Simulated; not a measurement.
Run report: Ti27N26Cl (charge +1), single-point calculation (part 1 of 3)

System: Ti27N26Cl (defect cell, 54 atoms in the cell, total charge +1).
Method: DFT PBE, scalar-relativistic, plane waves, PAW, spin-polarised.

The structure derives from an entry of the Crystallography Open Database.

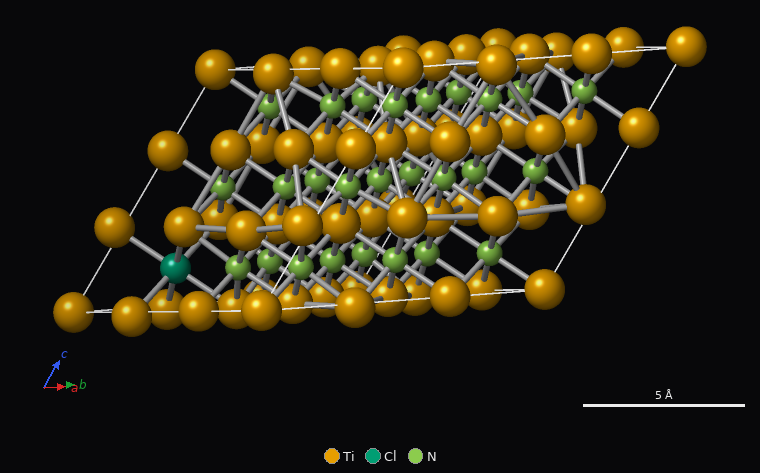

**Figure 1.** The structure as given in the input (ball-and-stick view of the cell of the calculation, seen at an oblique angle). An atom can appear more than once, as a periodic image.

### Input
```yaml
crystal:
  lattice:
    - [0.0, 6.357, 6.357]
    - [6.357, 0.0, 6.357]
    - [6.357, 6.357, 0.0]
  atoms:
    - { symbol: Ti, position: [-1.79108e-05, 0.0006347354, 0.0006157806] }
    - { symbol: Ti, position: [-0.0185127335, -0.0178488144, 0.351864091], spin: 0.2 }
    - { symbol: Ti, position: [-2.02518e-05, 0.0006293017, 0.6661474205] }
    - { symbol: Ti, position: [-0.0185060157, 0.3518893577, -0.0178689125], spin: 0.2 }
    - { symbol: Ti, position: [-0.0185131475, 0.3518764842, 0.3518713301], spin: 0.2 }
    - { symbol: Ti, position: [0.0019035257, 0.3314776898, 0.6670020633] }
    - { symbol: Ti, position: [-1.4733e-05, 0.6661756321, 0.0006070339] }
    - { symbol: Ti, position: [0.0019069938, 0.6670157804, 0.3314550833] }
    - { symbol: Ti, position: [0.0019114231, 0.6670104231, 0.66699388] }
    - { symbol: Ti, position: [0.3512341968, -0.017849485, -0.0178760459], spin: 0.2 }
    - { symbol: Ti, position: [0.3512317409, -0.0178497754, 0.3518704375], spin: 0.2 }
    - { symbol: Ti, position: [0.3308142232, 0.0025524586, 0.6670057788] }
    - { symbol: Ti, position: [0.3512204957, 0.3518937364, -0.0178649977], spin: 0.2 }
    - { symbol: Ti, position: [0.3327481811, 0.3334008846, 0.3333837114] }
    - { symbol: Ti, position: [0.3327483596, 0.3333975254, 0.66783927] }
    - { symbol: Ti, position: [0.3308372782, 0.6670089994, 0.002542268] }
    - { symbol: Ti, position: [0.3327453813, 0.6678730055, 0.3333784816] }
    - { symbol: Ti, position: [0.3308223146, 0.6670177076, 0.6669970283] }
    - { symbol: Ti, position: [0.6655070652, 0.0006390724, 0.0006147453] }
    - { symbol: Ti, position: [0.6663572241, 0.0025633013, 0.3314611556] }
    - { symbol: Ti, position: [0.6663563738, 0.0025691757, 0.6669956894] }
    - { symbol: Ti, position: [0.6663547297, 0.3314791926, 0.0025401122] }
    - { symbol: Ti, position: [0.6671963952, 0.3334099948, 0.3333779229] }
    - { symbol: Ti, position: [0.6663560927, 0.3314743174, 0.6670045652] }
    - { symbol: Ti, position: [0.6663640704, 0.6670289071, 0.002531125] }
    - { symbol: Ti, position: [0.6663638232, 0.6670208058, 0.3314497026] }
    - { symbol: Ti, position: [0.6663571432, 0.6670192613, 0.6670004612] }
    - { symbol: Cl, position: [0.1663672679, 0.1670138682, 0.1669951081], spin: 0.2 }
    - { symbol: "N", position: [0.1663573258, 0.1670207413, 0.4999740558] }
    - { symbol: "N", position: [0.1663658766, 0.1670175761, 0.834022096] }
    - { symbol: "N", position: [0.1663593701, 0.4999951861, 0.167000203] }
    - { symbol: "N", position: [0.1676009792, 0.4999395653, 0.4999176965] }
    - { symbol: "N", position: [0.1663684658, 0.499995821, 0.8340175633] }
    - { symbol: "N", position: [0.1663637226, 0.8340403059, 0.1669939515] }
    - { symbol: "N", position: [0.1663568262, 0.8340450382, 0.499971941] }
    - { symbol: "N", position: [0.1651317239, 0.8340946999, 0.8340760694] }
    - { symbol: "N", position: [0.4993381857, 0.1670146198, 0.1670024805] }
    - { symbol: "N", position: [0.499283833, 0.1682485874, 0.4999226043] }
    - { symbol: "N", position: [0.4993350592, 0.1670213337, 0.8340231843] }
    - { symbol: "N", position: [0.4992842496, 0.4999438315, 0.1682275913] }
    - { symbol: "N", position: [0.4992837158, 0.4999415155, 0.4999178543] }
    - { symbol: "N", position: [0.504095165, 0.504749385, 0.8292621301] }
    - { symbol: "N", position: [0.4993385385, 0.8340439448, 0.166998682] }
    - { symbol: "N", position: [0.5040997662, 0.8292815617, 0.5047309213] }
    - { symbol: "N", position: [0.5040932728, 0.8292903492, 0.8292658707] }
    - { symbol: "N", position: [0.8333832271, 0.1670238545, 0.1669925073] }
    - { symbol: "N", position: [0.8333817489, 0.1670198694, 0.4999722991] }
    - { symbol: "N", position: [0.8334423816, 0.1657818551, 0.8340771902] }
    - { symbol: "N", position: [0.8333865567, 0.4999965776, 0.1669930082] }
    - { symbol: "N", position: [0.8286235217, 0.5047536215, 0.5047364828] }
    - { symbol: "N", position: [0.8286276287, 0.5047505672, 0.829267636] }
    - { symbol: "N", position: [0.8334443416, 0.8340983343, 0.1657582398] }
    - { symbol: "N", position: [0.8286263294, 0.8292827348, 0.5047357706] }
    - { symbol: "N", position: [0.8334392258, 0.8340944948, 0.8340762532] }
magnetization:
  spin_polarized: true
total_charge: 1
basis:
  ecutwfc: 420
  fft_grid_basis: typed
kpoints:
  mp_grid: { grid: [2, 2, 2] }
hamiltonian:
  xc: pbe
  pseudopotentials: { kind: paw }
scf:
  occupations: { method: gaussian, width: 0.05 }
output:
  forces: true
  stress: false
  eigenvalues: true
  bader: true
  write_density: true
  volumetric_format: npy
  populations: true
```

Launched with:
```bash
dft run input.yaml --threads 8 --pin off --max-ram 16384MiB --backend cpu --events-out ev --progress --plain --runs-dir out
```

### The program's output
```
Warning: at least one further symmetry operation maps every atom of the structure, as the run holds it, onto an atom to within 2.00e-5 (fractional), and is not used: no operation is sought that the atoms, as the run holds them, miss by more than 2.00e-5, twice crystal.symmetry.tolerance (1.0e-5). The run uses 1 unitary operations. The run imposes no operation that its atoms and lattice do not hold. Figures that only the operations left out would make equal are not made equal, and some can differ by far more than the structure misses those operations by: interpolated phonon frequencies and what the tetrahedron methods give by atom among them (crystal.symmetry.tolerance lists what is known). If the more symmetric structure is meant (of a frozen-density pass: in the run whose state it reads), write the positions to more decimals or symmetrise them. If the atoms are displaced on purpose, the operation is rightly left out
Warning: 4 further operations each map every atom onto an atom to within the bar at which the run's group was sought, crystal.symmetry.tolerance = 1.0e-5 (fractional) or twice it, and were not used: together with those that the run uses (1 unitary) they do not form a group (the best of them misses by 1.76e-5). An atom lies off a symmetric position by an amount comparable with the tolerance. The run imposes no operation that its atoms and lattice do not hold. Figures that only the operations left out would make equal are not made equal, and some can differ by far more than the structure misses those operations by: interpolated phonon frequencies and what the tetrahedron methods give by atom among them (crystal.symmetry.tolerance lists what is known). The run uses more k-points than the symmetric structure would need; if that structure is meant (of a frozen-density pass: in the run whose state it reads), write the positions to more decimals or symmetrise them, or raise the tolerance and check the reported number of operations
Engine: dft, aarch64-unknown-linux-gnu
Pseudopotentials: kind: paw
Pseudopotential: Ti, paw, valence charge 12, recommended cutoff 420 eV (normal), Ti.paw
Pseudopotential: Cl, paw, valence charge 7, recommended cutoff 420 eV (normal), Cl.paw
Pseudopotential: N, paw, valence charge 5, recommended cutoff 420 eV (normal), N.paw
Functional definition: PBE
  parameter kappa = 0.804
  parameter beta = 0.06672455060314922
  exchange = pbe_x(kappa = kappa, mu = beta*pi^2/3)
  correlation = pbe_c(beta = beta)
Crystal: 54 atoms, lattice volume = 513.791 Å³
Basis set: ecut = 420 eV, 9985 PW (Γ), exchange–correlation on 128×128×128 points (8 copies of the dense FFT grid, shifted against one another)
Bands: 285, of which v1, the nominal top of the filled ones, is band 230 counted from 1 (229 counted from 0)
Symmetry: 1 space group operations
Space group: P1 (ITA 1), of the structure as read, at distance tolerance 8.0e-5 Å
Magnetic group: BNS 1.1 (UNI 1), of the structure as read, at distance tolerance 8.0e-5 Å
k-points: 8
Non-local potential: Ti, projectors of the file, l = 0: 3, l = 1: 2, l = 2: 3, l = 3: 1
Non-local potential: Cl, projectors of the file, l = 0: 2, l = 1: 2, l = 2: 2
Non-local potential: N, projectors of the file, l = 0: 2, l = 1: 2, l = 2: 1
PAW form: soft (Blöchl's): semilocal exchange-correlation on the pseudo side does not see the compensation charge
PAW one-centre angular grid: Ti, 590 points (default); XC on 64 Gauss nodes
PAW one-centre angular grid: Cl, 110 points (default); XC on 64 Gauss nodes
PAW one-centre angular grid: N, 110 points (default); XC on 64 Gauss nodes
Initial density: superposition of atomic densities (chi_scale 0.1, normalization cell, long waves kept (reshape's long-wave potential 0.09 eV rms))
Starting moments: Σ|m| = 1.4 μB on 7 of 54 sites
Initial wavefunctions: pseudopotential atomic-orbital guess
Functional: x = pbe(κ = 0.804, μ = 0.2195149727645171), c = pbe(β = 0.06672455060314922)
SCF iter   1: F=—  HF=-78677.281681 eV  |F-HF|=—  |Δ(HF+E_count)|=         —  Δρ=4.30e-2 (↑4.30e-2 ↓3.94e-2)  dr2=7.56e1  dr2_m=1.01e-1  M=0.058 μB ∫|m|=0.246 μB  β_m=0.30  ethr=3.10e-3  ⟨swp⟩=4.6  Hψ=16240  notcnv=0  defer=8
Mixer restart at iter 1: flushing history
preconditioner: auto → Kerker (q_TF=auto, 2.678 Å⁻¹)  [metal: Δε(μ)=0.034 eV  Ē_g=9.087 eV  σ=0.050 eV  W_gap=0.33  n_scr=168 (ndim 8)  ℏωp=25.6 eV  f_vac=0.000  D(μ)=20.07/eV (n_scr^D=168)]
spin=Collinear: Kerker preconditioning applied to the charge; magnetization (m = ρ↑ − ρ↓) channel mixes plain (no charge-response kernel on spin).
SCF iter   2: F=—  HF=-78666.402839 eV  |F-HF|=—  |Δ(HF+E_count)|=    1.09e1  Δρ=2.38e-2 (↑2.38e-2 ↓2.12e-2)  dr2=3.28e1  dr2_m=5.48e-2  M=0.031 μB ∫|m|=0.182 μB  β_m=0.45  ethr=3.10e-3  ⟨swp⟩=2.6  Hψ=7390  notcnv=0  defer=718
SCF iter   3: F=—  HF=-78660.519604 eV  |F-HF|=—  |Δ(HF+E_count)|=    5.88e0  Δρ=1.17e-2 (↑1.13e-2 ↓1.17e-2)  dr2=7.89e0  dr2_m=8.33e-3  M=0.018 μB ∫|m|=0.080 μB  β_m=0.61  ethr=3.10e-3  ⟨swp⟩=3.0  Hψ=7076  notcnv=0  defer=726
SCF iter   4: F=—  HF=-78660.938878 eV  |F-HF|=—  |Δ(HF+E_count)|=   4.19e-1  Δρ=6.53e-3 (↑6.50e-3 ↓6.53e-3)  dr2=1.66e0  dr2_m=3.86e-5  M=0.007 μB ∫|m|=0.023 μB  β_m=0.63  ethr=1.71e-3  ⟨swp⟩=2.1  Hψ=7002  notcnv=0  defer=738
SCF iter   5: F=—  HF=-78660.755309 eV  |F-HF|=—  |Δ(HF+E_count)|=   1.84e-1  Δρ=4.41e-3 (↑4.38e-3 ↓4.41e-3)  dr2=7.86e-1  dr2_m=1.24e-4  M=-0.001 μB ∫|m|=0.017 μB  β_m=0.59  ethr=3.61e-4  ⟨swp⟩=3.0  Hψ=7006  notcnv=0  defer=726
SCF iter   6: F=—  HF=-78660.663087 eV  |F-HF|=—  |Δ(HF+E_count)|=   9.22e-2  Δρ=1.75e-3 (↑1.70e-3 ↓1.75e-3)  dr2=8.59e-2  dr2_m=1.12e-4  M=-0.003 μB ∫|m|=0.017 μB  β_m=0.75  ethr=1.71e-4  ⟨swp⟩=2.1  Hψ=5664  notcnv=0  defer=726
SCF iter   7: F=—  HF=-78660.677831 eV  |F-HF|=—  |Δ(HF+E_count)|=   1.47e-2  Δρ=7.93e-4 (↑7.19e-4 ↓7.93e-4)  dr2=2.77e-2  dr2_m=1.79e-5  M=-0.001 μB ∫|m|=0.010 μB  β_m=0.88  ethr=1.87e-5  ⟨swp⟩=2.0  Hψ=7226  notcnv=0  defer=726
SCF iter   8: F=—  HF=-78660.680193 eV  |F-HF|=—  |Δ(HF+E_count)|=   2.36e-3  Δρ=3.91e-4 (↑3.91e-4 ↓3.83e-4)  dr2=5.36e-3  dr2_m=1.85e-6  M=0.000 μB ∫|m|=0.005 μB  β_m=0.82  ethr=6.01e-6  ⟨swp⟩=2.0  Hψ=6090  notcnv=0  defer=726
SCF iter   9: F=—  HF=-78660.679882 eV  |F-HF|=—  |Δ(HF+E_count)|=   3.11e-4  Δρ=3.05e-4 (↑3.05e-4 ↓3.00e-4)  dr2=3.63e-3  dr2_m=1.79e-7  M=0.001 μB ∫|m|=0.002 μB  β_m=0.71  ethr=1.16e-6  ⟨swp⟩=2.0  Hψ=7836  notcnv=0  defer=726
SCF iter  10: F=—  HF=-78660.679972 eV  |F-HF|=—  |Δ(HF+E_count)|=   8.99e-5  Δρ=1.37e-4 (↑1.37e-4 ↓1.34e-4)  dr2=6.86e-4  dr2_m=6.72e-8  M=0.001 μB ∫|m|=0.001 μB  β_m=0.68  ethr=7.90e-7  ⟨swp⟩=2.0  Hψ=5628  notcnv=0  defer=726
SCF iter  11: F=—  HF=-78660.680050 eV  |F-HF|=—  |Δ(HF+E_count)|=   7.83e-5  Δρ=7.18e-5 (↑7.16e-5 ↓7.18e-5)  dr2=1.98e-4  dr2_m=5.45e-8  M=0.000 μB ∫|m|=0.001 μB  β_m=0.60  ethr=1.49e-7  ⟨swp⟩=2.0  Hψ=5918  notcnv=0  defer=726
SCF iter  12: F=—  HF=-78660.680036 eV  |F-HF|=—  |Δ(HF+E_count)|=   1.38e-5  Δρ=2.72e-5 (↑2.72e-5 ↓2.70e-5)  dr2=1.91e-5  dr2_m=1.75e-8  M=0.000 μB ∫|m|=0.001 μB  β_m=0.61  ethr=4.30e-8  ⟨swp⟩=2.0  Hψ=7820  notcnv=0  defer=726
SCF iter  13: F=—  HF=-78660.680019 eV  |F-HF|=—  |Δ(HF+E_count)|=   1.70e-5  Δρ=1.22e-5 (↑1.22e-5 ↓1.21e-5)  dr2=4.90e-6  dr2_m=2.93e-9  M=0.000 μB ∫|m|=0.000 μB  β_m=0.68  ethr=4.15e-9  ⟨swp⟩=2.0  Hψ=5665  notcnv=0  defer=726
SCF iter  14: F=—  HF=-78660.680020 eV  |F-HF|=—  |Δ(HF+E_count)|=   2.79e-7  Δρ=1.08e-5 (↑1.07e-5 ↓1.08e-5)  dr2=5.10e-6  dr2_m=4.34e-10  M=0.000 μB ∫|m|=0.000 μB  β_m=0.68  ethr=1.07e-9  ⟨swp⟩=2.0  Hψ=5836  notcnv=0  defer=726
SCF iter  15: F=—  HF=-78660.680020 eV  |F-HF|=—  |Δ(HF+E_count)|=   2.11e-7  Δρ=3.29e-6 (↑3.29e-6 ↓3.17e-6)  dr2=3.96e-7  dr2_m=2.13e-10  M=0.000 μB ∫|m|=0.000 μB  β_m=0.68  ethr=1.07e-9  ⟨swp⟩=2.0  Hψ=5491  notcnv=0  defer=726
SCF iter  16: F=-78660.680019 eV  HF=-78660.680019 eV  |F-HF|=6.54e-8  |Δ(HF+E_count)|=   2.39e-8  Δρ=1.64e-6 (↑1.59e-6 ↓1.64e-6)  dr2=8.59e-8  dr2_m=1.07e-10  M=0.000 μB ∫|m|=0.000 μB  ethr=2.17e-11  ⟨swp⟩=11.1  Hψ=22147  notcnv=0
SCF 1 converged in 16 iterations: F = -78660.680019 eV  dr2 = 8.59e-8
  greatest PAW one-centre occupation: 0.999 electrons in one spin orbital (limit 2), on the Ti atom at site 26 (counted from 0), in its partial waves of l = 0
```

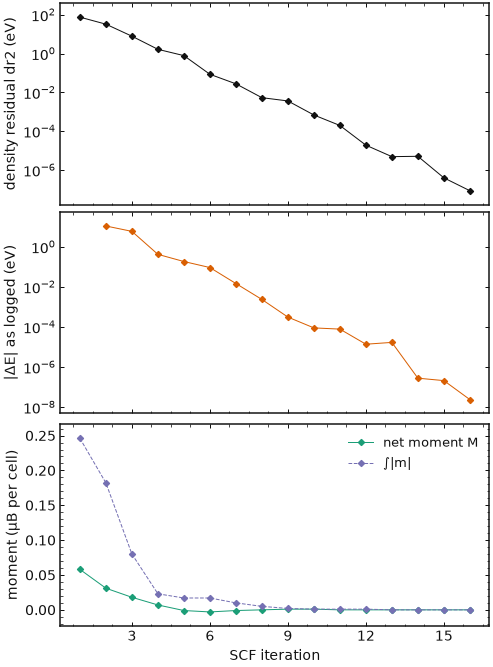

**Figure 2.** Convergence of the self-consistent field: density residual dr2, size of the energy change and magnetic moment against the SCF iteration. The residual falls almost steadily, with no more than small rises. The net moment stays at 0.0 μB per cell, and ∫|m| falls to zero.

```
WARN: the starting moments were not kept: the SCF closed with an absolute magnetisation of 2.2e-4 μB, where they sum to 1.4 μB in size (7 sites). That is at most 0.1 of that sum. Measured as dr2_m measures the in/out step, that magnetisation stands 8.4e-10 eV from none, at or under the dr2_threshold of 1.0e-7 eV: it is no larger than a step whose dr2_m would equal this threshold. The system may hold no moment; this SCF shows only that its start led to no more than that. To try another start: raise the starting moments (crystal.atoms[].spin, magnetization.per_species, magnetization.initial_magnetization, or on a non-collinear deck that types none of these the spinor_matrix: blocks that start its atoms; where the total moment is fixed, keep their sum and leave initial_magnetization as it is; typed ones take the place of any that the run laid by itself, positive ones on a crystal's lanthanoids without a Hubbard term where scf.initial_density.shell_occupations: [] is typed) or, if the notice of its spin-set hold's release reads "site moments contracting" or "site moments show no strong build", lengthen the hold (scf.mixing.spin_hold: { on: { confirm: 4 } }). Each may lead to a state that holds a moment. A second SCF, from the converged charge density, with the starting moments and any scf.initial_density.shell_occupations laid on it anew, would have followed, and was not run: the deck does not ask for one (magnetization.retry_lost_moments is false, the default). To let it run, set magnetization.retry_lost_moments: true and run the deck again, where that key's refused combinations let it; where memory then withholds it, that run's warning says so.
SCF converged after 16 iterations
Magnetization: 0.0002 μB (230.0001 up, 229.9999 down)
Absolute magnetization: 0.0002 μB (∫|ρ↑−ρ↓|, with the PAW one-centre terms)
Spin contamination: 0.0000 ħ² per cell (⟨S²⟩ above its minimum at these occupations)
Per-site moments (μB) at R_I (Å): [(5.945399766908537e-6, 0.8725839190159439), (3.9046281566631894e-6, 0.801702709577734), (5.971368256584709e-6, 0.8725837248500861), (3.8103570135413805e-6, 0.801703808425691), (3.88546467248057e-6, 0.8017365425628031), (5.471399268407227e-6, 0.8692597437471876), (5.933458048683762e-6, 0.8726034651758113), (5.519102342782246e-6, 0.8692417954129971), (5.502040732863846e-6, 0.8692538794379351), (3.934636690338744e-6, 0.8016735004521345), (3.886898524137712e-6, 0.8017004048824761), (5.525873017006759e-6, 0.8692574199524156), (3.802611865796012e-6, 0.801705149028299), (5.906891236674159e-6, 0.8726040604796165), (5.8858207400623635e-6, 0.8725907577990271), (5.487873811980343e-6, 0.8692612918263409), (5.919051066312218e-6, 0.8725951628368828), (5.514475131276425e-6, 0.8692424481498261), (5.94407266966135e-6, 0.8725930343519547), (5.559448003035546e-6, 0.8692476562910866), (5.533192670532332e-6, 0.8692434445729302), (5.440441597708987e-6, 0.8692561026356875), (5.8877538475507025e-6, 0.8726146839935982), (5.434563034729152e-6, 0.8692379213979825), (5.469320017282142e-6, 0.8692602583526714), (5.495034649435851e-6, 0.8692440529559727), (-3.136393899898951e-7, 0.8509947647371635), (1.1473181479649103e-7, 0.9695372342024174), (-8.507532316773696e-7, 0.8692667792214461), (-8.530185970623194e-7, 0.8692574199524156), (-8.308469325508601e-7, 0.8692417954129971), (-1.0985243992699998e-6, 0.8734093760485706), (-8.332559589863296e-7, 0.8692424481498261), (-8.420359246108274e-7, 0.8692568529826369), (-8.43224864377823e-7, 0.8692538794379351), (-1.1008373276888615e-6, 0.8734003662434836), (-8.397968884924136e-7, 0.8692476562910866), (-1.0963096436970356e-6, 0.8734005201793649), (-8.447912336236467e-7, 0.8692379213979825), (-1.0919567340579996e-6, 0.8733922574518651), (-1.0879622595136215e-6, 0.8734157058347344), (-7.441460472616396e-7, 0.801705149028299), (-8.3308635766446e-7, 0.8692440529559727), (-7.529159032472659e-7, 0.8017004048824761), (-7.593612151512313e-7, 0.8016735004521345), (-8.407563596889724e-7, 0.8692561026356875), (-8.383908503856658e-7, 0.8692434445729302), (-1.0910204747308126e-6, 0.8734335572593751), (-8.222878658431095e-7, 0.8692560368067919), (-7.496626394616813e-7, 0.8017365425628031), (-7.46966332246462e-7, 0.801703808425691), (-1.0918878086860193e-6, 0.8734223372744303), (-7.511168570228784e-7, 0.801702709577734), (-1.0980381896222034e-6, 0.8734261823991073)]
Free energy (F): -78660.680019 eV
Harris-Foulkes:  -78660.680019 eV  (|F-HF|=6.54e-8)
Internal energy: -78660.635777 eV  (E = F + TS)
E sigma→0 (E₀):  -78660.657898 eV
Entropy (-TS):   -0.044243 eV (-0.819 meV/atom)
Fermi energy:    17.415814 eV
--- Per-component energies (eV) ---
  E_band       = -2357.797477
  E_kinetic    = 11025.521640
  E_local      = -21277.851510  (includes V_loc(G=0)·N_el)
  E_nonlocal   = 1369.607854
  E_hartree    = 8543.620847
  E_xc         = -4361.977511
  E_vxc        = -5485.798274  (∫ρ·V_xc dr)
  E_paw        = -32234.153524  (= ΣΔE_a)
  E_vpaw       = -5076.526686  (= ΣTr[D̂ρ^β])
  E_aug_tail   = 0.005648  (compensation charges beyond the density's cutoff)
  E_ewald      = -41725.409219
  E_smearing   = -0.044243  (= −TS)
  E_closure    = -0.000000  (closes the sum)
  E_deformation_potential = 26.551799  (in the stress; not in F)
  Σ components = -78660.680019   (vs F -78660.680019, Δ=0.00e0)
```

Cost: the run behind this (54 atoms in its input) took 2 min of wall time on 8 threads of Arm Neoverse V2, with a peak memory of 6 GiB. The host was shared, so the time is rough. The program was a development build.
